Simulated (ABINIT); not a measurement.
Two runs on BP (F-43m).

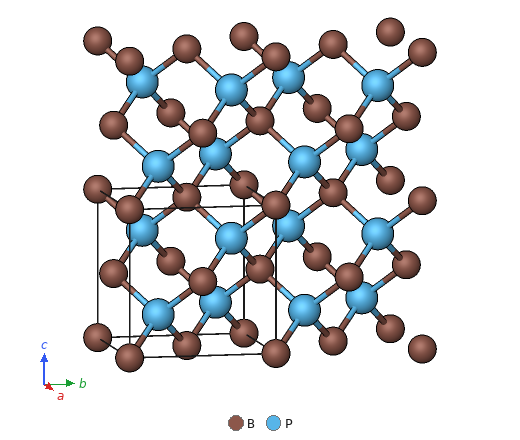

The structure (boron brown, phosphorus blue). Bonds to atoms that aren't drawn are left out. 1×2×2 conventional cells are drawn. Some periodic images of atoms are drawn too.

Symmetry: F-43m, No. 216, cubic system. Conventional cell: a = 4.538 Å, b = 4.538 Å, c = 4.538 Å, α = 90.00°, β = 90.00°, γ = 90.00°. Nearest to B lie 4 P at 1.97 Å. P has 4 B at 1.97 Å nearest. Farther neighbours are not listed.

```xyz
2
Lattice="0.0000 2.2690 2.2690 2.2690 0.0000 2.2690 2.2690 2.2690 0.0000" Properties=species:S:1:pos:R:3 pbc="T T T"
B     0.0000    0.0000    0.0000
P     1.1345    1.1345    1.1345
```

The cell and positions come from the Crystallography Open Database and are kept as given unless a step says otherwise.

The first (ABINIT, G0W0 on LDA, norm-conserving files, 6×6×6 mesh, 116 bands, screening to 244.9 eV, Godby-Needs plasmon pole) moved the gap on the mesh from 1.32 eV to 2.18 eV.

Question: What gap does the second give (ABINIT, evGW on LDA, norm-conserving files, 6×6×6 mesh, 116 bands, screening to 244.9 eV, Godby-Needs plasmon pole, carried to self-consistency)?

2.44 eV, that is +0.26 eV from the first. Updating W too weakens the screening and widens the gap further.

A denser mesh or path gives a starting gap of 1.21 eV: the GW mesh misses a band edge, so its gaps are not the fundamental one.

In the updated screening the q = 0 part is built from Kohn-Sham bands under a rigid shift, the other q from the quasiparticle levels.

Wall times in the study that this comes from, which may hold more runs than are used here (ABINIT, LDA, BP, 2 atoms, cutoff 34 Ha), all on 4 MPI ranks of Arm Neoverse V1, shared host:

| run | k-mesh | bands | screening cutoff | frequencies | runs | wall time |
| --- | --- | --- | --- | --- | --- | --- |
| SCF | 8×8×8 | – | – | – | 1 | 3.9 s |
| states at fixed density | 6×6×6 | 124 | – | – | 1 | 14 s |
| screening | 6×6×6 | 116 | 9 Ha | plasmon pole | 1 | 52 s |
| G0W0 self-energy | 6×6×6 | 116 | 9 Ha | plasmon pole | 1 | 21 s |
| screening, one cycle | 6×6×6 | 116 | 9 Ha | plasmon pole | 6 | 3.8 to 53 s each |
| evGW self-energy, one cycle | 6×6×6 | 116 | 9 Ha | plasmon pole | 3 | 8.2 min each |

Each time is that of one step. Some steps read the files of earlier runs, which need not all be listed here.

[Paths, hosts, dates, memory and timing lines, banners, echoed tables and standing remarks are left out of the program output.]

[Logs are printed without paths, hosts, clocks, repeated set-up lines and the standing remarks that a program may print on its own settings, such as how far it seeks lower states.]

[Runs of the session that timed out or met a known fault of the program may be left out.]

[Hosts, paths, dates, database ids (printed as entryN), source tags and the programs' standing remarks are cut or masked in the printed files.]

[G0W0 gaps are taken among the corrected bands and points alone; a level outside them can change the order at an edge.]

[Where the unnamed code stands beside ABINIT at settings called matched, ABINIT's density can come from a denser mesh and the files from another edition; pairs whose starting gaps differed by over 0.03 eV were left out, so agreement reads better than it is.]
